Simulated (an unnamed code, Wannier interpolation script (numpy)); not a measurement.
# BaHg: Hall response at cheaper and tighter settings

Aim: repeat the whole chain for BaHg with tighter settings, and see what each step buys.

Main program and level: unnamed code; PBEsol, plane waves, spinors with spin–orbit coupling; Wannier interpolation.

### Step 1. Set-up

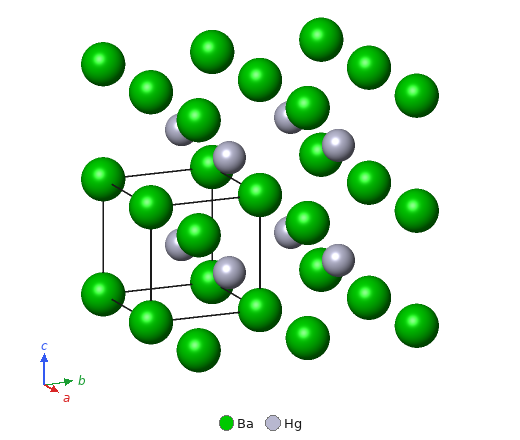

Start, viewed slightly off an axis; barium green, mercury light grey. 2×2×2 cells are drawn. Some periodic images of atoms are drawn too.

The cell is taken from the Materials Project. The cell comes from a database of computed structures and need not be a phase that has been made.

### Step 2. SCF on spinors, the unnamed code

Without spin–orbit coupling the spin Hall conductivity of a non-magnetic crystal vanishes, so the run uses two-component states. It also sets the energy scale for the windows of the Wannier step. A path through the zone is solved too, as a test for the model.

File input.yaml:

```yaml
crystal:
  lattice:
    - [4.17876004, 0.0, 0.0]
    - [0.0, 4.17876004, 0.0]
    - [0.0, 0.0, 4.17876004]
  atoms:
    - { symbol: Ba, position: [0.0, 0.0, 0.0] }
    - { symbol: Hg, position: [0.5, 0.5, 0.5] }
kpoints:
  mp_grid: { grid: [4, 4, 4] }
  band_path:
    path:
      - [0.0, 0.0, 0.0]
      - [0.0, 0.5, 0.0]
      - [0.5, 0.5, 0.0]
      - [0.0, 0.0, 0.0]
      - [0.5, 0.5, 0.5]
      - [0.0, 0.5, 0.0]
    npoints: 15
scf:
  occupations: { method: fermi_dirac, width: 0.05 }
  n_extra_bands: 24
  max_iter: 120
hamiltonian:
  xc: pbesol
magnetization:
  noncollinear: true
  spin_orbit: true
output:
  write_bands: true
  eigenvalues: true
checkpoint:
  write: ck
```

Started as:

```
$ dft run input.yaml --threads 2 --pin off --max-ram 5120MiB --backend cpu --events-out ev --progress --plain --runs-dir out
```

Numbers of over 12 decimals in the logs are rounded to 6 here.

The log of the run:

```text
scf.n_extra_bands = 24 over 30 filled bands (N_el = 30.0): the run solves 54 bands
Engine: dft, aarch64-unknown-linux-gnu
Pseudopotentials: kind: paw_fr
Pseudopotential: Ba, paw_fr, valence charge 10, recommended cutoff 420 eV (normal), Ba.paw#standard-fr
Pseudopotential: Hg, paw_fr, valence charge 20, recommended cutoff 420 eV (normal), Hg.paw#standard-fr
Functional definition: PBEsol
[...]
k-point 0: bands = [... 26 lower, 3.8691, 3.8691, 10.8248, 10.8248, 10.8248, 10.8248, 12.6478, 12.6478, ... 20 higher]
  k-point 1: bands = [... 26 lower, 4.5838, 4.5838, 9.8383, 9.8383, 10.8876, 10.8876, 11.9745, 11.9745, ... 20 higher]
  k-point 2: bands = [... 26 lower, 5.7560, 5.7560, 7.9614, 7.9614, 10.9584, 10.9584, 11.3394, 11.3394, ... 20 higher]
  k-point 9: bands = [... 26 lower, 6.9850, 6.9850, 8.3980, 8.3980, 8.9421, 8.9421, 8.9421, 8.9421, ... 20 higher]
[key lines of the parts left out:]
SCF converged after 9 iterations
Magnetization: |M| = 0.0000 μB,  M = (+0.0000, +0.0000, +0.0000) μB
Free energy (F): -19576.285285 eV
Fermi energy:    9.928007 eV
```

It took 28 s on 2 threads of Arm Neoverse V1, shared host; peak memory 0.62 GiB.

This step gave:

| Property | Result |
| --- | --- |
| Fermi energy | 9.928 eV |

The run, held to time reversal, converged; its Fermi energy lies at 9.93 eV on this program's zero.

### Step 3. The Wannier set

Hall sums need up to millions of k-points, far too many to solve directly. Wannier functions carry the Hamiltonian from a coarse mesh to any point. States in the frozen window are kept exactly on the mesh, and the wide outer window gives the s and p orbitals states to project on.

Trial orbitals: Ba 6s, Ba 6p, Ba 5d, Hg 6s, Hg 6p and Hg 5d (36 spinor functions). The windows are counted from the Fermi energy of the run before: outer to 23.0 eV above it, frozen to 2.0 eV.

input.yaml, the sections that differ from step 2:

```yaml
kpoints:
  mp_grid: { grid: [4, 4, 4] }
checkpoint:
  read: ck
output:
  wannier:
    kmesh: [3, 3, 3]
    projections:
      - { species: Ba, l: s, shell: 6 }
      - { species: Ba, l: p, shell: 6 }
      - { species: Ba, l: d, shell: 5 }
      - { species: Hg, l: s, shell: 6 }
      - { species: Hg, l: p, shell: 6 }
      - { species: Hg, l: d, shell: 5 }
    seedname: w
    disentanglement: { window: [1.71, 32.93], frozen_window: [1.71, 11.93] }
# crystal, scf, hamiltonian, magnetization: as in step 2
```

The log of the run:

```text
Ba: the file doesn't list 5d, so it is added from the neutral free atom; the dataset's partial waves leave at most 2.6e-5 of an orbital's norm unspanned inside its sphere
Ba: the file doesn't list 6p, so it is added from the neutral free atom; the dataset's partial waves leave at most 7.6e-5 of an orbital's norm unspanned inside its sphere
[...]
k-point 0: bands = [... 26 lower, 3.8691, 3.8691, 10.8248, 10.8248, 10.8248, 10.8248, 12.6478, 12.6478, ... 20 higher]
  k-point 1: bands = [... 26 lower, 4.5838, 4.5838, 9.8383, 9.8383, 10.8876, 10.8876, 11.9745, 11.9745, ... 20 higher]
  k-point 2: bands = [... 26 lower, 5.7560, 5.7560, 7.9614, 7.9614, 10.9584, 10.9584, 11.3394, 11.3394, ... 20 higher]
  k-point 9: bands = [... 26 lower, 6.9850, 6.9850, 8.3980, 8.3980, 8.9421, 8.9421, 8.9421, 8.9421, ... 20 higher]
[key lines of the parts left out:]
SCF converged after 2 iterations
Magnetization: |M| = 0.0000 μB,  M = (+0.0000, +0.0000, +0.0000) μB
Free energy (F): -19576.285285 eV
Fermi energy:    9.928005 eV
```

It took 24 s on 2 threads; peak memory 0.63 GiB.

The run warns that some states missed the solver's threshold; the test on the path below shows whether that reached the model.

The run wrote the overlaps, projections and energies for the next step.

### Step 4. Berry-phase sums

The spin Berry curvature peaks sharply where spin–orbit coupling splits states near the Fermi energy, so the sum is repeated on finer meshes, and a temperature smooths the occupation step.

A script picks the subspace from the projections, lowers the spread by a short descent, and takes spin and orbital operators from the orthonormalised projections. Pairs of states closer than 0.02 eV are damped in the spin and orbital sums (the key broadening serves the optics alone). Meshes are rounded to multiples of the Wannier mesh, and the results are averaged over the point group, which imposes its zeros and equalities. The tops of the windows are set anew from the energies on the Wannier mesh. The key l_leaves_out drops the listed p shells from the orbital operator. 

File berry.in:

```
seed = w
model = projections
fermi_energy = 9.92801
temperature = 300
threads = 2
electrons = 14
meshes = 18 18 18  39 39 39  60 60 60
reduce_mesh = true
outer_window = 1.71 32.28
frozen_window = 1.71 11.93
subspace_iterations = 15
spread_steps = 150
start = atomic
l_leaves_out = 2 5  # p shells of the metals
broadening = 0.05
bands_file = bands.tsv
path = 0 0 0  0 0.5 0  0.5 0.5 0  0 0 0  0.5 0.5 0.5  0 0.5 0
check_window = 1.5
```

Started as:

```
$ python berry.py berry.in
```

The log of the run:

```text
Wannier interpolation of Berry-phase quantities

 bands 94, functions 36, k-points 27 (3 3 3), neighbours 6
 states in the outer window: 74 to 76; frozen: 16 to 18
 subspace: Omega_I = 49.6794 A^2 after 15 iterations; least singular value of the projections 6.44e-02; spread descent 141 steps; share on the trial orbitals 0.9863
 total spread 62.2794 A^2
   n      centre (A)                     spread (A^2)
   1   -1.1113   -0.0003    0.0000     2.4010
   2   -0.0003   -1.1113    0.0000     2.4009
   3    0.0000    0.0000    1.1113     2.4010
   4    0.0000   -0.0001    1.1113     2.4009
   5    1.1113    0.0002    0.0000     2.4009
   6    1.1113   -0.0002    0.0000     2.4009
[...]
sums are averaged over 96 operations of the point group (48 with time reversal)
 Fermi level of the model for 14 electrons at 300 K: 9.9219 eV (-6 meV from the typed one)

 bands on the path within 1.5 eV of the Fermi level: miss against the run's own, r.m.s. 139.8 meV, largest 553 meV (676 levels)
 model ready after 8 s

 anomalous Hall conductivity at the Fermi level (S/cm)
   mesh            T = 0: yz          zx          xy    |  T: yz          zx          xy       seconds   points summed
   18   18   18          0.0         0.0         0.0  |         0.0         0.0         0.0       8.7      5832
   39   39   39          0.0         0.0         0.0  |         0.0         0.0         0.0       3.5      2268
   60   60   60          0.0         0.0         0.0  |         0.0         0.0         0.0      11.5      7722
 mesh 18 18 18: spin Hall z:xy x:yz y:zx     -40.7     -40.7     -40.7; orbital    1248.4    1248.4    1248.4; Nernst   0.000   0.000   0.000
 mesh 39 39 39: spin Hall z:xy x:yz y:zx     -48.2     -48.2     -48.2; orbital    1241.6    1241.6    1241.6; Nernst   0.000   0.000   0.000
 mesh 60 60 60: spin Hall z:xy x:yz y:zx     -47.5     -47.5     -47.5; orbital    1242.8    1242.8    1242.8; Nernst   0.000   0.000   0.000
 largest part removed by the averaging on the shifted mesh 18 18 18 (noise of model and mesh): ahc 3, shc 23, ohc 19

 at the Fermi level, T = 300 K: states below 14.002, density of states 1.116 /eV a cell
[...]
plasma energies xx yy zz (eV):    4.747    4.747    4.747
[...]
spin Hall conductivity ((hbar/e) S/cm); rows current, columns field
   x         0.0        0.0        0.0
             0.0        0.0      -47.5
             0.0       47.5        0.0
   y         0.0        0.0       47.5
             0.0        0.0        0.0
           -47.5        0.0        0.0
   z         0.0      -47.5        0.0
            47.5        0.0        0.0
             0.0        0.0        0.0
 orbital (atom-centred) Hall conductivity ((hbar/e) S/cm); rows current, columns field
   x         0.0        0.0        0.0
             0.0        0.0     1242.8
             0.0    -1242.8        0.0
   y         0.0        0.0    -1242.8
             0.0        0.0        0.0
          1242.8        0.0        0.0
   z         0.0     1242.8        0.0
         -1242.8        0.0        0.0
             0.0        0.0        0.0
[...]
done after 32 s
```

Wall time 32 s (2 threads); peak memory 0.24 GiB; 58 s of CPU time.

The model misses the run's bands near the Fermi energy by more than 50 meV r.m.s. or 400 meV, so its sums are not taken as properties.

Numbers from this step:

| Item | Value |
| --- | --- |
| least singular value of the projections | 0.06437 |
| miss along the path near the Fermi energy, r.m.s. | 0.1398 eV |
| miss along the path near the Fermi energy, largest | 0.5532 eV |

### Step 5. Self-consistent run, the unnamed code

The chain is run anew with the self-consistent mesh, the Wannier mesh and the top of the frozen window raised together, so their effects aren't told apart.

input.yaml, the sections that differ from step 3:

```yaml
kpoints:
  mp_grid: { grid: [5, 5, 5] }
  band_path:
    path:
      - [0.0, 0.0, 0.0]
      - [0.0, 0.5, 0.0]
      - [0.5, 0.5, 0.0]
      - [0.0, 0.0, 0.0]
      - [0.5, 0.5, 0.5]
      - [0.0, 0.5, 0.0]
    npoints: 15
output:
  write_bands: true
  eigenvalues: true
checkpoint:
  write: ck
# crystal, scf, hamiltonian, magnetization: as in step 3
```

Started as:

```
$ dft run input.yaml --threads 2 --pin off --max-ram 5120MiB --backend cpu --events-out ev --progress --plain --runs-dir out
```

The log of the run:

```text
[...]
Crystal: 2 atoms, lattice volume = 72.970 Å³
Basis set: ecut = 420 eV, 1365 PW (Γ)
Bands: 54, of which v1, the nominal top of the filled ones, is band 30 counted from 1 (29 counted from 0)
Symmetry: 48 space group operations + 48 with time reversal
[...]
k-points: 10 of 125
Projection manifold: j_resolved (fully-relativistic pseudo-atomic orbitals)
[...]
k-point 0: bands = [... 26 lower, 3.8835, 3.8835, 10.8161, 10.8161, 10.8161, 10.8161, 12.6580, 12.6580, ... 20 higher]
  k-point 1: bands = [... 26 lower, 4.3558, 4.3558, 10.2870, 10.2870, 10.8581, 10.8581, 12.1631, 12.1631, ... 20 higher]
  k-point 2: bands = [... 26 lower, 5.4512, 5.4512, 8.4148, 8.4148, 10.9339, 10.9339, 11.4476, 11.4476, ... 20 higher]
  k-point 9: bands = [... 26 lower, 6.3483, 6.3483, 8.8402, 8.8402, 9.2713, 9.2713, 10.1046, 10.1046, ... 20 higher]
[key lines of the parts left out:]
SCF converged after 9 iterations
Magnetization: |M| = 0.0000 μB,  M = (+0.0000, +0.0000, +0.0000) μB
Free energy (F): -19576.301732 eV
Fermi energy:    10.010554 eV
```

Wall time 28 s (2 threads); peak memory 0.63 GiB.

Numbers from this step:

* Fermi energy: 10.01 eV

The run, held to time reversal, converged; its Fermi energy lies at 10.01 eV on this program's zero.

Against the run before, the free energy moves by -8.2 meV an atom.

### Step 6. The Wannier set

The Wannier step is made anew for this run.

Trial orbitals: Ba 6s, Ba 6p, Ba 5d, Hg 6s, Hg 6p and Hg 5d (36 spinor functions). The windows are counted from the Fermi energy of the run before: outer to 23.0 eV above it, frozen to 3.0 eV.

input.yaml, the sections that differ from step 5:

```yaml
kpoints:
  mp_grid: { grid: [5, 5, 5] }
checkpoint:
  read: ck
output:
  wannier:
    kmesh: [4, 4, 4]
    projections:
      - { species: Ba, l: s, shell: 6 }
      - { species: Ba, l: p, shell: 6 }
      - { species: Ba, l: d, shell: 5 }
      - { species: Hg, l: s, shell: 6 }
      - { species: Hg, l: p, shell: 6 }
      - { species: Hg, l: d, shell: 5 }
    seedname: w
    disentanglement: { window: [1.73, 33.01], frozen_window: [1.73, 13.01] }
# crystal, scf, hamiltonian, magnetization: as in step 5
```

The log of the run:

```text
[...]
Crystal: 2 atoms, lattice volume = 72.970 Å³
Basis set: ecut = 420 eV, 1365 PW (Γ)
Bands: 54, of which v1, the nominal top of the filled ones, is band 30 counted from 1 (29 counted from 0)
Symmetry: 48 space group operations + 48 with time reversal
[...]
k-points: 10 of 125
Projection manifold: j_resolved (fully-relativistic pseudo-atomic orbitals)
[...]
k-point 0: bands = [... 26 lower, 3.8835, 3.8835, 10.8161, 10.8161, 10.8161, 10.8161, 12.6580, 12.6580, ... 20 higher]
  k-point 1: bands = [... 26 lower, 4.3558, 4.3558, 10.2870, 10.2870, 10.8581, 10.8581, 12.1631, 12.1631, ... 20 higher]
  k-point 2: bands = [... 26 lower, 5.4512, 5.4512, 8.4148, 8.4148, 10.9339, 10.9339, 11.4476, 11.4476, ... 20 higher]
  k-point 9: bands = [... 26 lower, 6.3483, 6.3483, 8.8402, 8.8402, 9.2713, 9.2713, 10.1046, 10.1046, ... 20 higher]
[key lines of the parts left out:]
SCF converged after 2 iterations
Magnetization: |M| = 0.0000 μB,  M = (+0.0000, +0.0000, +0.0000) μB
Free energy (F): -19576.301732 eV
Fermi energy:    10.010552 eV
```

Wall time 47 s (2 threads); peak memory 0.92 GiB; 92 s of CPU time.

The run warns that some states missed the solver's threshold; the test on the path below shows whether that reached the model.

The run wrote the overlaps, projections and energies for the next step.

### Step 7. Berry-phase sums

The script again builds its own model from the overlaps and sums it.

File berry.in:

```
seed = w
model = projections
fermi_energy = 10.01055
temperature = 300
threads = 2
electrons = 14
meshes = 20 20 20  40 40 40  60 60 60
reduce_mesh = true
outer_window = 1.73 31.08
frozen_window = 1.73 13.01
subspace_iterations = 15
spread_steps = 150
start = atomic
broadening = 0.2
bands_file = bands.tsv
path = 0 0 0  0 0.5 0  0.5 0.5 0  0 0 0  0.5 0.5 0.5  0 0.5 0
check_window = 1.5
```

Started as:

```
$ python berry.py berry.in
```

The log of the run:

```text
Wannier interpolation of Berry-phase quantities

 bands 96, functions 36, k-points 64 (4 4 4), neighbours 6
 states in the outer window: 70 to 76; frozen: 18 to 22
 subspace: Omega_I = 56.3200 A^2 after 15 iterations; least singular value of the projections 5.39e-02; spread descent 39 steps; share on the trial orbitals 0.9876
 total spread 87.6020 A^2
   n      centre (A)                     spread (A^2)
   1    0.0000    0.0000    0.0000     3.3076
   2    0.0000    0.0000    0.0000     3.3076
   3    0.0000    0.0000    0.0000     4.5393
   4    0.0000    0.0000    0.0000     4.5393
   5    0.0000    0.0000    0.0000     4.5394
   6    0.0000    0.0000    0.0000     4.5394
[...]
sums are averaged over 96 operations of the point group (48 with time reversal)
 Fermi level of the model for 14 electrons at 300 K: 9.9126 eV (-98 meV from the typed one)

 bands on the path within 1.5 eV of the Fermi level: miss against the run's own, r.m.s. 32.4 meV, largest 110 meV (696 levels)
 model ready after 9 s

 anomalous Hall conductivity at the Fermi level (S/cm)
   mesh            T = 0: yz          zx          xy    |  T: yz          zx          xy       seconds   points summed
   20   20   20          0.0         0.0         0.0  |         0.0         0.0         0.0      10.7      8000
   40   40   40          0.0         0.0         0.0  |         0.0         0.0         0.0       4.9      3584
   60   60   60          0.0         0.0         0.0  |         0.0         0.0         0.0      10.3      7680
 mesh 20 20 20: spin Hall z:xy x:yz y:zx      64.8      64.8      64.8; orbital    1349.8    1349.8    1349.8; Nernst   0.000   0.000   0.000
 mesh 40 40 40: spin Hall z:xy x:yz y:zx      63.8      63.8      63.8; orbital    1348.0    1348.0    1348.0; Nernst   0.000   0.000   0.000
 mesh 60 60 60: spin Hall z:xy x:yz y:zx      63.2      63.2      63.2; orbital    1347.4    1347.4    1347.4; Nernst   0.000   0.000   0.000
 largest part removed by the averaging on the shifted mesh 20 20 20 (noise of model and mesh): ahc 0, shc 4, ohc 3

 at the Fermi level, T = 300 K: states below 13.999, density of states 1.357 /eV a cell
[...]
plasma energies xx yy zz (eV):    4.342    4.342    4.342
[...]
spin Hall conductivity ((hbar/e) S/cm); rows current, columns field
   x         0.0        0.0        0.0
             0.0        0.0       63.2
             0.0      -63.2        0.0
   y         0.0        0.0      -63.2
             0.0        0.0        0.0
            63.2        0.0        0.0
   z         0.0       63.2        0.0
           -63.2        0.0        0.0
             0.0        0.0        0.0
 orbital (atom-centred) Hall conductivity ((hbar/e) S/cm); rows current, columns field
   x         0.0        0.0        0.0
             0.0        0.0     1347.4
             0.0    -1347.4        0.0
   y         0.0        0.0    -1347.4
             0.0        0.0        0.0
          1347.4        0.0        0.0
   z         0.0     1347.4        0.0
         -1347.4        0.0        0.0
             0.0        0.0        0.0
[...]
done after 35 s
```

Wall time 36 s (2 threads); peak memory 0.33 GiB.

Counting electrons on the dense mesh moves the Fermi energy by -98 meV from the typed one; the mesh and smearing of the self-consistent run and the miss of the model all enter. All sums of the script use the moved value.

The model follows the run's bands within 1.5 eV of the Fermi energy to 32 meV r.m.s. and 110 meV at worst, inside the 50 and 400 meV that were set as limits.

On the meshes from coarse to fine the spin Hall component z:xy at 300 K reads 65, 64 and 63 (hbar/e) S/cm. The last step changes it by under 1 %, so at the Fermi energy the sum has settled for this model.

### Step 8. Self-consistent run, the unnamed code

The chain is run anew with the self-consistent mesh and the top of the frozen window raised together, so their effects aren't told apart.

input.yaml, the sections that differ from step 6:

```yaml
kpoints:
  mp_grid: { grid: [7, 7, 7] }
  band_path:
    path:
      - [0.0, 0.0, 0.0]
      - [0.0, 0.5, 0.0]
      - [0.5, 0.5, 0.0]
      - [0.0, 0.0, 0.0]
      - [0.5, 0.5, 0.5]
      - [0.0, 0.5, 0.0]
    npoints: 15
output:
  write_bands: true
  eigenvalues: true
checkpoint:
  write: ck
# crystal, scf, hamiltonian, magnetization: as in step 6
```

Started as:

```
$ dft run input.yaml --threads 2 --pin off --max-ram 5120MiB --backend cpu --events-out ev --progress --plain --runs-dir out
```

The log of the run:

```text
[...]
Crystal: 2 atoms, lattice volume = 72.970 Å³
Basis set: ecut = 420 eV, 1365 PW (Γ)
Bands: 54, of which v1, the nominal top of the filled ones, is band 30 counted from 1 (29 counted from 0)
Symmetry: 48 space group operations + 48 with time reversal
[...]
k-points: 20 of 343
Projection manifold: j_resolved (fully-relativistic pseudo-atomic orbitals)
[...]
k-point 0: bands = [... 26 lower, 3.8813, 3.8813, 10.8181, 10.8181, 10.8181, 10.8181, 12.6565, 12.6565, ... 20 higher]
  k-point 1: bands = [... 26 lower, 4.1295, 4.1295, 10.6429, 10.6429, 10.8405, 10.8405, 12.3124, 12.3124, ... 20 higher]
  k-point 2: bands = [... 26 lower, 4.7900, 4.7900, 9.4880, 9.4880, 10.8945, 10.8945, 11.8239, 11.8239, ... 20 higher]
  k-point 19: bands = [... 26 lower, 6.5811, 6.5811, 8.6718, 8.6718, 9.1145, 9.1145, 9.5993, 9.5993, ... 20 higher]
[key lines of the parts left out:]
SCF converged after 8 iterations
Magnetization: |M| = 0.0000 μB,  M = (+0.0000, +0.0000, +0.0000) μB
Free energy (F): -19576.318625 eV
Fermi energy:    9.829594 eV
```

Run time: 32 s. Hardware: 2 threads; peak memory 0.62 GiB.

This step gave:

```yaml
fermi_energy: 9.830 eV
```

The run, held to time reversal, converged; its Fermi energy lies at 9.83 eV on this program's zero.

Against the run before, the free energy moves by -8.4 meV an atom.

(Continued in part 2 of 2.)

[Logs and program files are shortened in this print: banners, set-up blocks, solver, clock and traceback lines can be left out without a mark of their own.]

[Logs are printed without paths, hosts, clocks, repeated set-up lines and the standing remarks that a program may print on its own settings, such as how far it seeks lower states.]

[Hosts, paths, dates, database ids (printed as entryN), source tags and the programs' standing remarks are cut or masked in the printed files.]

[Where a cell is said to come from a database of computed structures, the database is the Materials Project.]

[Lattice constants of own cells that a recipe calls measured were typed without a cited source.]
